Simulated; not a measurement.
# LaNbO: one candidate of a structure search

Aim: relax a trial structure of LaNbO and see where it ends.

Method: DFT PBE, scalar-relativistic, plane waves, PAW.

1 further run of the same task is left out (set aside as unsound or not needed).

## Step 1: The system as given

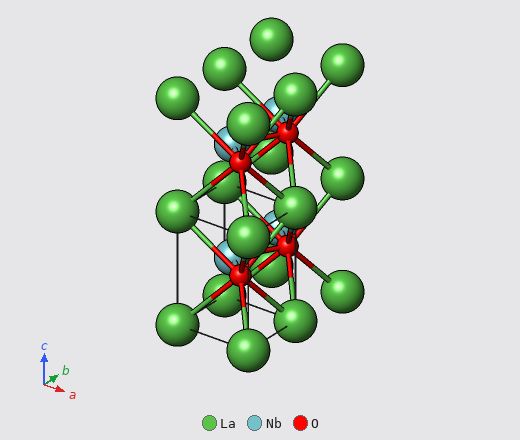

The starting structure, seen slightly off an axis (lanthanum green, niobium teal, oxygen red). 1×2×2 cells are drawn. Atoms on the faces are drawn again on the opposite ones.

Coordinates:

```
CELL_PARAMETERS angstrom
4.10564 0.00000 0.00000
-2.05282 3.55559 0.00000
0.00000 0.00000 4.06465
ATOMIC_POSITIONS crystal
La 0.00000 0.00000 0.00000
Nb 0.33333 0.66667 0.50000
O 0.66667 0.33333 0.50000
```

A structure generator made this guess: species swapped into a database cell of HoZnSi (P-6m2, No. 187), with La on the Ho sites, O on the Zn sites and Nb on the Si sites. Lengths come from tabulated atomic sizes and are only a guess.

## Step 2: The guess as it stands, on a coarse mesh

File input.yaml:

```yaml
crystal:
  lattice:
    - [4.10564295, 0.0, 0.0]
    - [-2.05282148, 3.55559109, 0.0]
    - [0.0, 0.0, 4.06465208]
  atoms:
    - { symbol: La, position: [0.0, 0.0, 0.0] }
    - { symbol: Nb, position: [0.33333333, 0.66666667, 0.5] }
    - { symbol: O, position: [0.66666667, 0.33333333, 0.5] }
basis:
  ecutwfc: 420
kpoints:
  mp_grid: { grid: [6, 6, 4] }
hamiltonian:
  xc: pbe
scf:
  occupations: { method: gaussian, width: 0.1 }
  lower_state_search: "off"
output:
  forces: true
  stress: true
  eigenvalues: true
```

On the command line:

```console
> dft run input.yaml --threads 1 --pin off --max-ram 2560MiB --backend cpu --events-out ev --progress --plain --runs-dir out
```

The log of the run, shortened:

```text
Warning: RAYON_NUM_THREADS=1 ignored (pool sized by the plan → 1); use --threads N
[...]
Pseudopotentials: kind: paw
Pseudopotential: La, paw, valence charge 11, recommended cutoff 420 eV (normal), La.paw
Pseudopotential: Nb, paw, valence charge 13, recommended cutoff 420 eV (normal), Nb.paw
Pseudopotential: O, paw, valence charge 6, recommended cutoff 420 eV (normal), O.paw
Functional definition: PBE
[...]
Crystal: 3 atoms, lattice volume = 59.336 Å³
Basis set: ecut = 420 eV, 1177 PW (Γ), exchange–correlation on 60×60×60 points (8 copies of the dense FFT grid, shifted against one another)
Bands: 19, of which v1, the nominal top of the filled ones, is band 15 counted from 1 (14 counted from 0)
Symmetry: 12 space group operations
[...]
Free energy (F): -11368.569992 eV
[...]
E sigma→0 (E₀):  -11368.562578 eV
Entropy (-TS):   -0.014829 eV (-4.943 meV/atom)
Fermi energy:    13.719617 eV
[...]
--- Forces (eV/Å), atoms counted from 1 ---
  atom   1  La     0.00000000    -0.00000000     0.00000000
  atom   2  Nb     0.00000000     0.00000000     0.00000000
  atom   3  O     -0.00000000    -0.00000000     0.00000000
[...]
--- Stress (GPa, compression-positive) ---
      -12.683788      -0.000000       0.000000
        0.000000     -12.683788       0.000000
        0.000000       0.000000       2.856667
  P = ⅓ Tr σ = -7.5036 GPa (-75.036 kbar)
--- Band table (eV; the first three rows and the last of 21) ---
  k-point 0: bands = ["-41.3580", "-18.6631", "-17.5823", "-17.5823", "-17.2451", "-5.1965", "-2.3946", "-2.2639", "-2.2639", "8.2244", "8.2244", "9.8213", "10.6620", "11.9988", "13.2201", "13.2201", "15.0793", "15.0793", "15.7129"]
[...]
```

Run time: 8.5 s. Hardware: 1 thread of AMD EPYC (Zen 3), shared host; peak memory 0.36 GiB.

From the probe: pressure -7.5 GPa, largest force 0.00 eV/Å, gap on this mesh none (metal). A guess like this is first relaxed loosely on the coarse mesh.

(Part 1 of 3 ends here.)
